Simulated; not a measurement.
# Phonons of MgTl under compression and expansion

MgTl in the cubic space group Pm3̄m; a = 3.622 Å. Phonons computed with PBEsol in the unnamed code at this volume V and at 0.97 and 1.03 V.

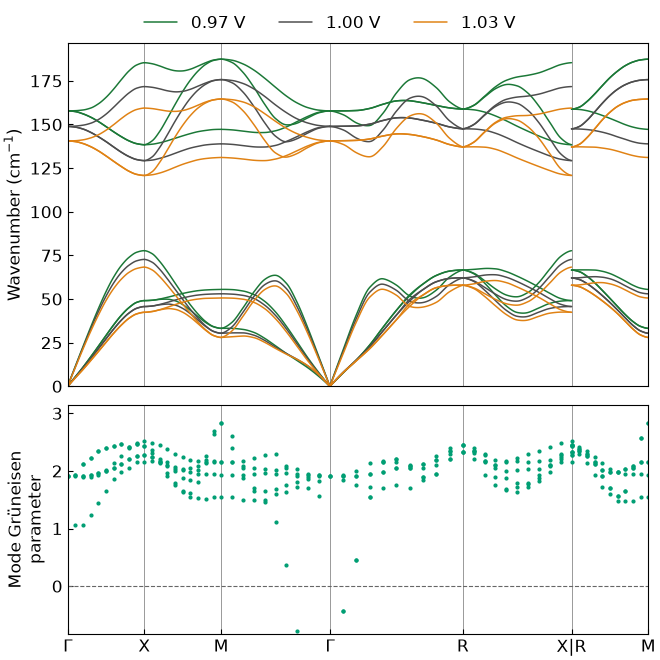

From 97 to 103 % of the volume the highest frequency goes from 187 cm⁻¹ to 165 cm⁻¹. Not every branch softens on expansion: branch 1 between Γ and M, about 20 % of the way from Γ hardens. The lower panel gives the mode Grüneisen parameters, −d ln ω / d ln V, one dot for each branch and wavevector. Their median on this path is 2.05. The lowest, −2.5, is negative: that mode hardens when the crystal expands.

Measured cost of this study's runs, whether or not they are used above (unnamed code, PBEsol, MgTl, 2 atoms, cutoff 420 eV), all on 4 threads of Arm Neoverse V2, shared host:

| run | k-mesh | q-mesh | runs | wall time |
| --- | --- | --- | --- | --- |
| SCF | 6×6×6 | – | 1 | 0.45 s |
| cell relaxation | 10×10×10 | – | 1 | 2.5 s |
| SCF | 10×10×10 | – | 1 | 1.5 s |
| cell relaxation | 12×12×12 | – | 1 | 3.3 s |
| DFPT phonons | 12×12×12 | – | 1 | 10 s |
| DFPT phonons | 12×12×12 | 4×4×4 | 3 | 3.6 to 4.8 min each |
| SCF | 12×12×12 | – | 2 | 0.76 to 1.3 s each |
